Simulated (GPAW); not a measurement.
# Si K-edge XANES of Si on a C site in HfC, part 2 of 3

Aim: near-edge spectra at the defect, next to it and farther off in Si on a C site in HfC.

GPAW 26.7.0; X-ray absorption from dipole matrix elements to empty bands, plane-wave PAW PBE.

So far. Step 3 (The field without a hole): The mesh shows no gap, so the system is treated as a metal and the core electron is put at the Fermi level (neutral cell).

The database entry behind the starting cell differs from later determinations by our own check (about 0.2 % long), so it need not match the best structure at ambient conditions.

## 5. Spectrum with XCH, Si atom 9

The holes are 6.6 Å apart. In GPAW the data set carries the hole's charge, so charge=0 means a charged cell and charge=-1 a neutral one. The excited electron is kept in the cell, where it fills the lowest empty states and screens the hole. After the field has converged, empty bands are computed with the density fixed and the dipole matrix elements are summed.

The absorber has 6 Hf at 2.42 Å (octahedral; the defect atom itself).

File xas.py:

```python
import numpy as np
from ase import Atoms
from ase.parallel import parprint, paropen
from gpaw import GPAW, PW, FermiDirac, Mixer, MixerDif, setup_paths
from gpaw.test import gen
setup_paths.insert(0, '.')
gen('Si', name='fch1s', xcname='PBE', corehole=(1, 0, 1), write_xml=True)
from gpaw.mpi import world
world.barrier()

atoms = Atoms('Hf8SiC7',
    cell=[[0, 4.65, 4.65],
     [4.65, 0, 4.65],
     [4.65, 4.65, 0]],
    scaled_positions=[[0.25, 0.25, 0.25],
     [0.2603638, 0.2603638, 0.7396362],
     [0.2603638, 0.7396362, 0.2603638],
     [0.7396362, 0.2603638, 0.2603638],
     [0.2603638, 0.7396362, 0.7396362],
     [0.7396362, 0.2603638, 0.7396362],
     [0.7396362, 0.7396362, 0.2603638],
     [0.75, 0.75, 0.75],
     [0, 0, 0],
     [0, 0, 0.5],
     [0, 0.5, 0],
     [0.5, 0, 0],
     [0, 0.5, 0.5],
     [0.5, 0, 0.5],
     [0.5, 0.5, 0],
     [0.5, 0.5, 0.5]],
    pbc=True)
atoms.calc = calc = GPAW(legacy_gpaw=True, mode=PW(400, force_complex_dtype=True), xc='PBE', setups={8: 'fch1s'},
    kpts={'size': (4, 4, 4), 'gamma': True}, occupations=FermiDirac(0.1),
    charge=-1, mixer=Mixer(0.1, 5, 50), maxiter=150,
    convergence={'density': 0.0001, 'eigenstates': 1e-6}, txt='scf.txt')
energy = atoms.get_potential_energy() + calc.get_reference_energy()
ef = calc.get_fermi_level()
out = dict(energy=energy, fermi=ef, forces=atoms.get_forces().tolist())
parprint(f'all-electron energy {energy:.4f} eV, Fermi level {ef:.4f} eV')
ev = np.array([[calc.get_eigenvalues(k, s) for k in range(len(calc.get_ibz_k_points()))] for s in range(calc.get_number_of_spins())])
out['homo'], out['lumo'], out['counts'] = ev[ev < ef].max(), ev[ev > ef].min(), sorted(set((ev < ef).sum((0, 2)).tolist()))
out['filled'] = (ev[:, 0] < ef).sum(1).tolist()

from ase.units import Ha
from gpaw.xas import dipole_matrix_elements
nb = int(calc.get_number_of_electrons() / 2) + 136
top, nb = nb, nb + 8 + nb // 12
nscf = calc.fixed_density(kpts={'size': (5, 5, 5), 'gamma': True}, nbands=nb,
    convergence={'bands': top, 'eigenstates': 5e-3}, maxiter=60, txt='nscf.txt')
cell = atoms.cell.array
ops = [cell.T @ U.T @ np.linalg.inv(cell.T) for U in nscf.wfs.kd.symmetry.op_scc]
E = np.arange(-6, 28, 0.1)
fwhm = np.interp(E, [4, 25], [0.9, 3.5])
Y, X, zero, highest = 0, 0, 1e9, 1e9
for spin in range(nscf.get_number_of_spins()):
    wfs = nscf.wfs
    mine = wfs.bd.get_slice()  # this rank's bands
    A = dipole_matrix_elements(wfs.setups[8])
    eps = np.zeros((wfs.kd.nibzkpts, nb))
    d = np.zeros((3, A.shape[1], wfs.kd.nibzkpts, nb), complex)
    for kpt in wfs.kpt_u:
        if kpt.s == spin and 8 in kpt.P_ani:
            eps[kpt.k, mine] = kpt.eps_n * Ha
            d[:, :, kpt.k, mine] = (kpt.weight * wfs.nspins / 2) ** 0.5 * np.inner(A, kpt.P_ani[8])
    world.sum(eps)
    world.sum(d)
    T = np.einsum('amkn,bmkn->abkn', d, d.conj()).real
    T = sum(np.einsum('ai,ijkn,bj->abkn', R, T, R) for R in ops) / len(ops)
    empty = eps > ef
    zero, highest = min(zero, eps[empty].min()), min(highest, eps[:, top - 1].min())
    lines = [(eps, T, empty)] if spin == 0 else lines + [(eps, T, empty)]
for eps, T, empty in lines:
    f = np.einsum('aakn->akn', T).reshape(3, -1)
    x = eps.ravel() - zero
    w = np.interp(x, E, fwhm) / 2.35482
    g = np.exp(-0.5 * ((E[:, None] - x) / w) ** 2) / (w * (2 * np.pi) ** 0.5)
    Y = Y + (f * empty.ravel()) @ g.T
    X = X + (f * ~empty.ravel()) @ g.T
out.update(E=E.round(2).tolist(), xas=Y.tolist(), xes=X.tolist(), zero=zero, valid=highest - zero, nk=len(eps), nb=nb)
for i in range(0, len(E), 10):
    parprint(f'{E[i]:7.2f}', *(f'{v:10.3e}' for v in Y[:, i]))
import json
with paropen('out.json', 'w') as f:
    json.dump(out, f)
```

Command:

```
> OMP_NUM_THREADS=1 mpirun -n 4 gpaw python xas.py
```

Numbers of over 12 decimals in the logs are rounded to 6 here.

What it wrote:

```text
Input parameters:
  charge: -1
  convergence: {density: 0.0001,
                eigenstates: 1e-06}
  kpts: {gamma: True,
         size: (4, 4, 4)}
  maxiter: 150
  mixer: {backend: pulay,
          beta: 0.1,
          method: separate,
          nmaxold: 5,
          weight: 50}
  mode: {ecut: 400.0,
         force_complex_dtype: True,
         name: pw}
  occupations: {fixmagmom: False,
                name: fermi-dirac,
                width: 0.1}
  setups: {8: fch1s}
  xc: PBE

Initialize ...

[... PAW data sets ...]

Reference energy: -3292307.255715  # eV

Spin-paired calculation

[... convergence settings ...]
Symmetries present (total): 48
  [... symmetry matrices ...]

64 k-points: 4 x 4 x 4 Monkhorst-Pack grid + [1/8,1/8,1/8]
8 k-points in the irreducible part of the Brillouin zone
       k-points in crystal coordinates                weights
   0:     0.00000000    0.00000000    0.00000000          1/64
   1:     0.25000000    0.25000000    0.00000000          6/64
   2:     0.25000000    0.25000000    0.25000000          8/64
   3:     0.50000000    0.25000000   -0.25000000          6/64
   4:     0.50000000    0.25000000    0.25000000         12/64
   5:     0.50000000    0.50000000    0.00000000          3/64
   6:     0.50000000    0.50000000    0.25000000         24/64
   7:     0.50000000    0.50000000    0.50000000          4/64

Wave functions: Plane wave expansion
  Cutoff energy: 400.000 eV
  Number of coefficients (min, max): 3615, 3695
  Pulay-stress correction: 0.000000 eV/Ang^3 (de/decut=0.000000)
  Using FFTW library
  Wavefunction extrapolation:
    Improved wavefunction reuse through dual PAW basis

Occupation numbers: Fermi-Dirac:
  width: 0.1000  # eV

Eigensolver
   Davidson(niter=2)

Densities:
  Coarse grid: 32*32*32 grid
  Fine grid: 64*64*64 grid
  Total Charge: 0.000000

Density mixing:
  Method: separate
  Backend: pulay
  Linear mixing parameter: 0.1
  old densities: 5
  Width of damping distribution: 1.1
  Damping of long wavelength oscillations: 50

[... Hamiltonian set-up ...]
Number of atoms: 16
Number of atomic orbitals: 136
Number of bands in calculation: 82
Number of valence electrons: 129
Bands to converge: occupied

... initialized

Initializing position-dependent things.

Density initialized from atomic densities
Creating initial wave functions:
  82 bands from LCAO basis set

                             Hf
                      Hf
                       Hf

                Hf    C    Hf
              C     Hf

                C     Hf
         C    Hf    C

             C
              C
       Si

Atomic positions and initial magnetic moments

Positions:
   0 Hf     2.325000    2.325000    2.325000    ( 0.0000,  0.0000,  0.0000)
   1 Hf     4.650000    4.650000    2.421383    ( 0.0000,  0.0000,  0.0000)
   2 Hf     4.650000    2.421383    4.650000    ( 0.0000,  0.0000,  0.0000)
   3 Hf     2.421383    4.650000    4.650000    ( 0.0000,  0.0000,  0.0000)
   4 Hf     6.878617    4.650000    4.650000    ( 0.0000,  0.0000,  0.0000)
   5 Hf     4.650000    6.878617    4.650000    ( 0.0000,  0.0000,  0.0000)
   6 Hf     4.650000    4.650000    6.878617    ( 0.0000,  0.0000,  0.0000)
[...]
13 C      2.325000    4.650000    2.325000    ( 0.0000,  0.0000,  0.0000)
  14 C      2.325000    2.325000    4.650000    ( 0.0000,  0.0000,  0.0000)
  15 C      4.650000    4.650000    4.650000    ( 0.0000,  0.0000,  0.0000)

Unit cell:
           periodic     x           y           z      points  spacing
  1. axis:    yes    0.000000    4.650000    4.650000    32     0.1678
  2. axis:    yes    4.650000    0.000000    4.650000    32     0.1678
  3. axis:    yes    4.650000    4.650000    0.000000    32     0.1678

  Lengths:   6.576093   6.576093   6.576093
  Angles:   60.000000  60.000000  60.000000

Effective grid spacing dv^(1/3) = 0.1831

iter:   1  -166.938671
iter:   2  -159.758886   -0.71  -0.89
iter:   3  -152.545830   +0.11  -1.00
iter:   4  -152.872599   -0.79  -1.46
iter:   5  -153.856511   -1.52  -1.51
iter:   6  -153.716254   -0.46  -1.46
iter:   7  -153.412633   -1.65  -1.81
iter:   8  -153.168388   -1.63  -1.93
iter:   9  -153.196012   -2.80  -2.57
iter:  10  -153.162877c  -2.48  -2.35
iter:  11  -153.164883c  -2.92  -3.18
iter:  12  -153.163599c  -4.47  -3.14
iter:  13  -153.163853c  -4.43  -3.54
iter:  14  -153.163694c  -5.55  -3.68
iter:  15  -153.163636c  -5.46  -3.91
iter:  16  -153.163686c  -5.96  -3.90
iter:  17  -153.163677c  -7.43c -4.40c

Converged after 17 iterations.

Dipole moment: (-0.000000, -0.000000, -0.000000) |e|*Ang

Energy contributions relative to reference atoms: (reference = -3292307.255715)

Kinetic:       +241.221988
Potential:     -233.959524
External:        +0.000000
XC:            -156.963485
Entropy (-ST):   -0.111649
Local:           -3.406832
SIC:             +0.000000
--------------------------
Free energy:   -153.219501
Extrapolated:  -153.163677

Showing only first 2 kpts
 Kpt  Band  Eigenvalues  Occupancy
  0    62     11.34092    1.90140
  0    63     11.34092    1.90140
  0    64     12.48770    0.00040
  0    65     12.48770    0.00040

  1    62     11.04226    1.99478
  1    63     11.37477    1.86437
  1    64     11.37480    1.86433
[...]
Fermi level: 11.63684

No gap
No difference between direct/indirect transitions

Forces in eV/Ang:
  0 Hf   -0.00000   -0.00000    0.00000
  1 Hf    0.00000    0.00000   -0.31618
  2 Hf    0.00000   -0.31618    0.00000
  3 Hf   -0.31618    0.00000    0.00000
  4 Hf    0.31618   -0.00000   -0.00000
  5 Hf   -0.00000    0.31618    0.00000
  6 Hf    0.00000    0.00000    0.31618
[...]
13 C     0.00000    0.00000    0.00000
 14 C    -0.00000    0.00000    0.00000
 15 C     0.00000   -0.00000   -0.00000
Scalar-relativistic atomic PBE calculation for Si (Silicon, Z=14)
Core hole in 1s state (1s occupation: 1.0)
450 radial gridpoints.
|------------------------------------------------|
|------------------------------------------------|
[... the atom generator's iteration count ...]

Energy contributions:
-------------------------
Kinetic:     +221.745190
XC:           -16.785200
Potential:   -426.372331
-------------------------
Total:       -221.412342

state      eigenvalue         ekin         rmax
-----------------------------------------------
1s^1.0 :   -71.206846    96.114624        0.072
2s^2.0 :    -6.491723    14.943914        0.433
2p^6.0 :    -4.995075    14.633345        0.356
3s^2.0 :    -0.832019     2.235437        1.584
3p^2.0 :    -0.528006     1.735896        1.752
-----------------------------------------------
(units: Bohr and Hartree)

Generating PAW setup
Kinetic energy of the core from tauc = 214.240136
Cutoffs:
rc(s)=2.000
rc(p)=2.000
rc(d)=2.000
rc(vbar)=1.800
rc(comp)=2.000
rc(nct)=2.000

Kinetic energy of the core states: 213.802523
Charge: 1.0
Core electrons: 9.0
Valence electrons: 4.0
Pseudo-core charge: 0.074419
Shape function alpha=2.500
Pseudo-electron charge 4.463919
state    eigenvalue         norm
--------------------------------
3s(2) :    -0.832019     1.189601
*s    :     0.167981
3p(2) :    -0.528006     1.005149
*p    :     0.471994
*d    :     0.000000
--------------------------------

Diagonalizing with gridspacing h=0.050

state   all-electron     PAW
-------------------------------
3s:      -0.832019    -0.832268
3p:      -0.528006    -0.528057
*d:                   -0.145245
*f:                   -0.019937
-------------------------------
all-electron energy -3292460.4194 eV, Fermi level 11.6368 eV
[...]
25.00  1.319e-06  1.319e-06  1.319e-06
  26.00  1.318e-06  1.318e-06  1.318e-06
  27.00  1.538e-06  1.538e-06  1.538e-06
```

Wall time 79 s (4 MPI ranks of Arm Neoverse V1, shared host); peak memory 0.35 GiB.

The Si K spectrum, Si atom 9, excited-electron core hole (neutral cell) (energy from the lowest empty level; intensity scaled to a mean of 1 over the first 20 eV):

| E (eV) | intensity |
| --- | --- |
| -2.0 | 0.00 |
| -0.5 | 0.11 |
| 1.0 | 0.65 |
| 2.5 | 0.40 |
| 4.0 | 0.68 |
| 5.5 | 0.81 |
| 7.0 | 0.33 |
| 8.5 | 0.62 |
| 10.0 | 0.86 |
| 11.5 | 1.35 |
| 13.0 | 1.97 |
| 14.5 | 2.54 |
| 16.0 | 1.58 |
| 17.5 | 0.90 |
| 19.0 | 0.42 |
| 20.5 | 0.49 |
| 22.0 | 0.50 |
| 23.5 | 0.36 |
| 25.0 | 0.29 |
| 26.5 | 0.31 |

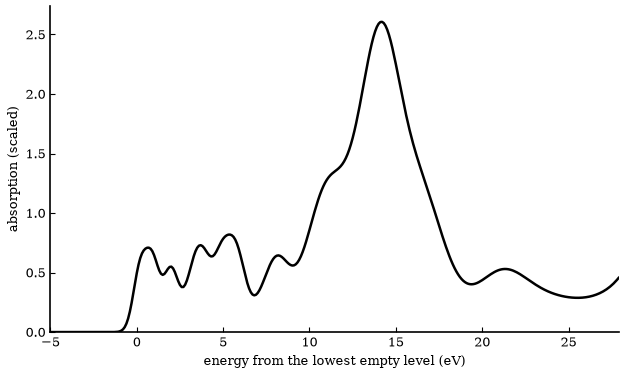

The Si K edge, Si atom 9, excited-electron core hole (neutral cell): main maxima at 3.7, 5.4 and 14.2 eV.

Main maxima below 24 eV (height): 0.7 eV (0.71), 2.0 eV (0.55), 3.7 eV (0.73), 5.4 eV (0.82), 8.2 eV (0.64) and 14.2 eV (2.61). A K edge sees empty p states on the absorber.

The total-energy difference is 1848.82 eV. One term is added: -14.97 eV, since the hole is spin-paired here and a spin-polarised one costs that much less in the free atom (computed apart). The photon energy is then 1833.85 eV. The tabulated edge of the element is 1839 eV. The functional leaves an error of a few eV in such absolute values.

## 6. Cell without a hole, the energy reference

The absorbing element, whose data set is made anew, changes for the next run, so it gets a reference energy of its own.

File scf.py:

```python
import numpy as np
from ase import Atoms
from ase.parallel import parprint, paropen
from gpaw import GPAW, PW, FermiDirac, Mixer, MixerDif, setup_paths
from gpaw.test import gen
setup_paths.insert(0, '.')
gen('C', name='nch1s', xcname='PBE', corehole=(1, 0, 0), write_xml=True)
from gpaw.mpi import world
world.barrier()

atoms = Atoms('Hf8SiC7',
    cell=[[0, 4.65, 4.65],
     [4.65, 0, 4.65],
     [4.65, 4.65, 0]],
    scaled_positions=[[0.25, 0.25, 0.25],
     [0.2603638, 0.2603638, 0.7396362],
     [0.2603638, 0.7396362, 0.2603638],
     [0.7396362, 0.2603638, 0.2603638],
     [0.2603638, 0.7396362, 0.7396362],
     [0.7396362, 0.2603638, 0.7396362],
     [0.7396362, 0.7396362, 0.2603638],
     [0.75, 0.75, 0.75],
     [0, 0, 0],
     [0, 0, 0.5],
     [0, 0.5, 0],
     [0.5, 0, 0],
     [0, 0.5, 0.5],
     [0.5, 0, 0.5],
     [0.5, 0.5, 0],
     [0.5, 0.5, 0.5]],
    pbc=True)
atoms.calc = calc = GPAW(legacy_gpaw=True, mode=PW(400, force_complex_dtype=True), xc='PBE', setups={9: 'nch1s'},
    kpts={'size': (4, 4, 4), 'gamma': True}, occupations=FermiDirac(0.1),
    charge=0, mixer=Mixer(0.1, 5, 50), maxiter=150,
    convergence={'density': 0.0001, 'eigenstates': 1e-6}, txt='scf.txt')
energy = atoms.get_potential_energy() + calc.get_reference_energy()
ef = calc.get_fermi_level()
out = dict(energy=energy, fermi=ef, forces=atoms.get_forces().tolist())
parprint(f'all-electron energy {energy:.4f} eV, Fermi level {ef:.4f} eV')
ev = np.array([[calc.get_eigenvalues(k, s) for k in range(len(calc.get_ibz_k_points()))] for s in range(calc.get_number_of_spins())])
out['homo'], out['lumo'], out['counts'] = ev[ev < ef].max(), ev[ev > ef].min(), sorted(set((ev < ef).sum((0, 2)).tolist()))
out['filled'] = (ev[:, 0] < ef).sum(1).tolist()
import json
with paropen('out.json', 'w') as f:
    json.dump(out, f)
```

Command:

```
> OMP_NUM_THREADS=1 mpirun -n 4 gpaw python scf.py
```

What it wrote:

```text
Input parameters:
  convergence: {density: 0.0001,
                eigenstates: 1e-06}
  kpts: {gamma: True,
         size: (4, 4, 4)}
  maxiter: 150
  mixer: {backend: pulay,
          beta: 0.1,
          method: separate,
          nmaxold: 5,
          weight: 50}
  mode: {ecut: 400.0,
         force_complex_dtype: True,
         name: pw}
  occupations: {fixmagmom: False,
                name: fermi-dirac,
[...]
2s(2) :    -0.505334     1.046026
*s    :     0.494666
2p(2) :    -0.194204     0.955972
*p    :     0.805796
*d    :     0.000000
--------------------------------

Diagonalizing with gridspacing h=0.050

state   all-electron     PAW
-------------------------------
2s:      -0.505334    -0.505970
2p:      -0.194204    -0.194948
*d:                    0.044948
*f:                    0.074429
-------------------------------
all-electron energy -3294309.2381 eV, Fermi level 11.4712 eV
[key lines of the parts left out:]
Converged after 16 iterations.
Dipole moment: (-0.000000, -0.000000, -0.000000) |e|*Ang
Free energy:   -140.621064
Fermi level: 11.47118
```

It took 56 s on 4 MPI ranks; peak memory 0.32 GiB.

Reference energy: -3294309.238 eV with the cores included.

## 7. Spectrum with XCH, C atom 10

The holes are 6.6 Å apart. The excited electron is kept in the cell, where it fills the lowest empty states and screens the hole. After the field has converged, empty bands are computed with the density fixed and the dipole matrix elements are summed.

The absorber has 6 Hf at 2.33 Å (octahedral; 3.3 Å from the defect atom).

Edit xas.py of step 5 so:

```diff
@@ -6,3 +6,3 @@
 setup_paths.insert(0, '.')
-gen('Si', name='fch1s', xcname='PBE', corehole=(1, 0, 1), write_xml=True)
+gen('C', name='fch1s', xcname='PBE', corehole=(1, 0, 1), write_xml=True)
 from gpaw.mpi import world
@@ -31,3 +31,3 @@
     pbc=True)
-atoms.calc = calc = GPAW(legacy_gpaw=True, mode=PW(400, force_complex_dtype=True), xc='PBE', setups={8: 'fch1s'},
+atoms.calc = calc = GPAW(legacy_gpaw=True, mode=PW(400, force_complex_dtype=True), xc='PBE', setups={9: 'fch1s'},
     kpts={'size': (4, 4, 4), 'gamma': True}, occupations=FermiDirac(0.1),
@@ -57,3 +57,3 @@
     mine = wfs.bd.get_slice()  # this rank's bands
-    A = dipole_matrix_elements(wfs.setups[8])
+    A = dipole_matrix_elements(wfs.setups[9])
     eps = np.zeros((wfs.kd.nibzkpts, nb))
@@ -61,5 +61,5 @@
     for kpt in wfs.kpt_u:
-        if kpt.s == spin and 8 in kpt.P_ani:
+        if kpt.s == spin and 9 in kpt.P_ani:
             eps[kpt.k, mine] = kpt.eps_n * Ha
-            d[:, :, kpt.k, mine] = (kpt.weight * wfs.nspins / 2) ** 0.5 * np.inner(A, kpt.P_ani[8])
+            d[:, :, kpt.k, mine] = (kpt.weight * wfs.nspins / 2) ** 0.5 * np.inner(A, kpt.P_ani[9])
     world.sum(eps)
```

Command:

```
> OMP_NUM_THREADS=1 mpirun -n 4 gpaw python xas.py
```

What it wrote:

```text
Input parameters:
  charge: -1
  convergence: {density: 0.0001,
                eigenstates: 1e-06}
  kpts: {gamma: True,
         size: (4, 4, 4)}
  maxiter: 150
  mixer: {backend: pulay,
          beta: 0.1,
          method: separate,
          nmaxold: 5,
          weight: 50}
  mode: {ecut: 400.0,
         force_complex_dtype: True,
         name: pw}
  occupations: {fixmagmom: False,
[...]
*p    :     0.215906
*d    :     0.000000
--------------------------------

Diagonalizing with gridspacing h=0.050

state   all-electron     PAW
-------------------------------
2s:      -1.099219    -1.100079
2p:      -0.784094    -0.785584
*d:                   -0.070724
*f:                   -0.014625
-------------------------------
all-electron energy -3294021.0511 eV, Fermi level 11.7274 eV
[...]
26.00  1.692e-04  1.692e-04  1.942e-04
  27.00  1.812e-04  1.812e-04  2.327e-04
[key lines of the parts left out:]
Converged after 17 iterations.
Dipole moment: (-0.000000, -0.000000, -0.000000) |e|*Ang
Free energy:   -156.815287
Fermi level: 11.72739
```

The job ended after 2.9 min (4 MPI ranks; peak memory 0.52 GiB; 12 min of CPU time).

The C K spectrum, C atom 10, excited-electron core hole (neutral cell) (energy from the lowest empty level; intensity scaled to a mean of 1 over the first 20 eV):

```csv
E (eV),isotropic,ε ∥ x,ε ∥ z
-2.0,0.00,0.00,0.00
-0.5,0.06,0.08,0.03
1.0,0.73,0.71,0.76
2.5,1.07,1.14,0.93
4.0,1.41,1.44,1.35
5.5,1.34,1.27,1.50
7.0,0.94,0.99,0.86
8.5,1.38,1.39,1.36
10.0,2.15,2.11,2.22
11.5,1.52,1.47,1.61
13.0,0.92,0.87,1.03
14.5,0.60,0.60,0.59
16.0,0.52,0.56,0.42
17.5,0.32,0.36,0.26
19.0,0.26,0.29,0.21
20.5,0.35,0.39,0.27
22.0,0.45,0.48,0.39
23.5,0.62,0.65,0.56
25.0,0.73,0.74,0.73
26.5,0.83,0.77,0.94
```

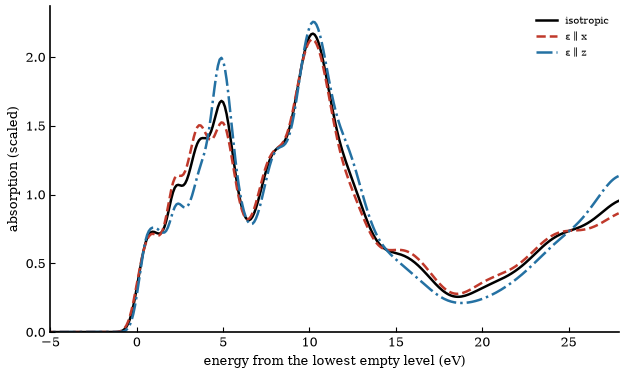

The C K edge, C atom 10, excited-electron core hole (neutral cell): main maxima at 4.9 and 10.2 eV.

Main maxima below 24 eV (height): 4.9 eV (1.68) and 10.2 eV (2.17). A K edge sees empty p states; the first features are C p mixed into the empty d states of the Hf neighbours, and the broad ones above probably into the cations' higher empty bands.

The total-energy difference is 288.19 eV. One term is added: -6.71 eV, since the hole is spin-paired here and a spin-polarised one costs that much less in the free atom (computed apart). The photon energy is then 281.48 eV. The functional leaves an error of a few eV in such absolute values.

[end of part 2 of 3]

[Banner, clock and machine lines of the logs are left out without a mark of their own.]

[Logs are printed without paths, hosts, clocks, repeated set-up lines and the standing remarks that a program may print on its own settings, such as how far it seeks lower states.]

[Hosts, paths, dates, database ids (printed as entryN), source tags and the programs' standing remarks are cut or masked in the printed files.]

[Lists of maxima count a maximum above −3 eV only where it reaches 4 % of the highest in the window and stands out from its surroundings by 2 % of it (1.5 % where it reaches 55 %); shoulders and weaker maxima are passed over, and of the rest the first, up to two pre-edge ones and the few strongest are named.]
